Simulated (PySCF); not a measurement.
**C2H6O (SMILES COC) at B3LYP/3-21G**

Aim: the vertical ionisation energy of C2H6O at B3LYP/3-21G, from 2 runs. Input form: a Python script.

The calculation is run with PySCF 2.14.0.

**What was measured.**

From NIST CCCBDB, for the gas: dipole moment 1.3 D.

The results are compared with them further down.

## Step 1: The structure to begin with

C2H6O has 9 atoms, charge 0, and is taken as a singlet. SMILES: `COC`. The coordinates come from a PBE0-D4/def2-TZVP relaxation.

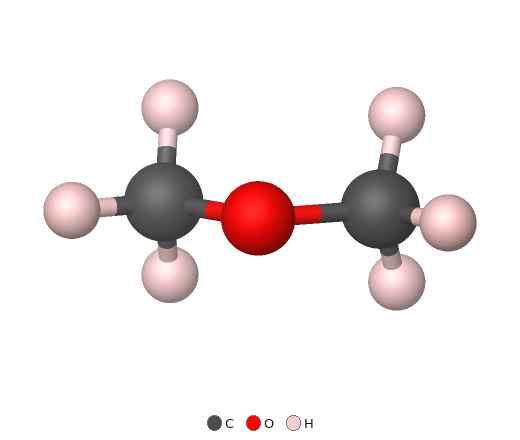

The structure, seen from a chosen angle (carbon dark grey, oxygen red, hydrogen pink).

## Step 2: A single-point energy at B3LYP/3-21G

Input file input.py:

```python
# COC
from pyscf import gto, dft

system = gto.M(
    atom=[
    ('C', (-0.413190, 0.872670, -0.645330)),
    ('O', (0.563380, -0.127830, -0.595980)),
    ('C', (0.479050, -0.887610, 0.575660)),
    ('H', (-1.427650, 0.449000, -0.618190)),
    ('H', (-0.283130, 1.417120, -1.580990)),
    ('H', (-0.312930, 1.577090, 0.193180)),
    ('H', (-0.493490, -1.394000, 0.659910)),
    ('H', (1.266920, -1.640470, 0.540090)),
    ('H', (0.621040, -0.265980, 1.471640)),
],
    max_memory=1860,
    verbose=3,
    basis='3-21g',
    charge=0,
)

mf = dft.RKS(system, xc='b3lyp')
mf.conv_tol = 1e-10
mf.grids.level = 4
mf.kernel()
if not mf.converged:
    mf = mf.newton().run(mf.mo_coeff, mf.mo_occ)

energy = mf.e_tot
print(f'total energy: {energy:.8f} hartree')
```

Launch:

```console
$ OMP_NUM_THREADS=1 python input.py
```

What it wrote:

```text
converged SCF energy = -154.171644605661
total energy: -154.17164461 hartree
```

It took 3.9 s on 1 thread of Arm Neoverse V2, shared host; peak memory 0.25 GiB.

## Step 3: The doublet cation

Input file input.py:

```python
from pyscf import gto, dft

system = gto.M(
    atom='''
C       -0.413190       0.872670      -0.645330
O        0.563380      -0.127830      -0.595980
C        0.479050      -0.887610       0.575660
H       -1.427650       0.449000      -0.618190
H       -0.283130       1.417120      -1.580990
H       -0.312930       1.577090       0.193180
H       -0.493490      -1.394000       0.659910
H        1.266920      -1.640470       0.540090
H        0.621040      -0.265980       1.471640
''',
    max_memory=1860,
    basis='3-21g',
    verbose=3,
    spin=1,
    charge=1,
)

calc0 = dft.UKS(system, xc='b3lyp')
calc0.conv_tol = 1e-10
calc0.grids.level = 4
calc0.kernel()
if not calc0.converged:
    calc0 = calc0.newton().run(calc0.mo_coeff, calc0.mo_occ)

etot = calc0.e_tot
print('Final energy', etot)
```

Launch:

```console
$ OMP_NUM_THREADS=1 python input.py
```

What it wrote:

```text
converged SCF energy = -153.819184943095  <S^2> = 0.75317432  2S+1 = 2.0031718
Final energy -153.81918494309545
```

Wall time 6.9 s (1 thread of Arm Neoverse V2, shared host); peak memory 0.26 GiB.

## Step 4: Summary of results

At B3LYP/3-21G:

| quantity | value |
| --- | --- |
| singlet C2H6O: total energy | -154.17164 Eh |
| singlet C2H6O: dipole moment | 1.39 D |
| singlet C2H6O: HOMO energy | -6.51 eV |
| singlet C2H6O: LUMO energy | 3.06 eV |
| singlet C2H6O: HOMO–LUMO gap | 9.56 eV |
| doublet cation: total energy | -153.81918 Eh |
| doublet cation: HOMO energy (highest over α and β) | -16.59 eV |
| doublet cation: LUMO energy (lowest over α and β) | -12.66 eV |
| doublet cation: ⟨S²⟩ | 0.753 |
| vertical ionisation energy (to the doublet cation) | 9.591 eV |

**Reading.** Removing an electron at fixed nuclei costs 9.59 eV (925 kJ/mol). The negative HOMO energy of the first species, 6.51 eV, lies 3.09 eV below that difference. At B3LYP/3-21G: The measured dipole moment is 1.30 D (NIST CCCBDB); the computed value is 0.09 D (7 %) too high. Mulliken charges (doublet cation) run from -0.41 on C1 to +0.34 on H5.
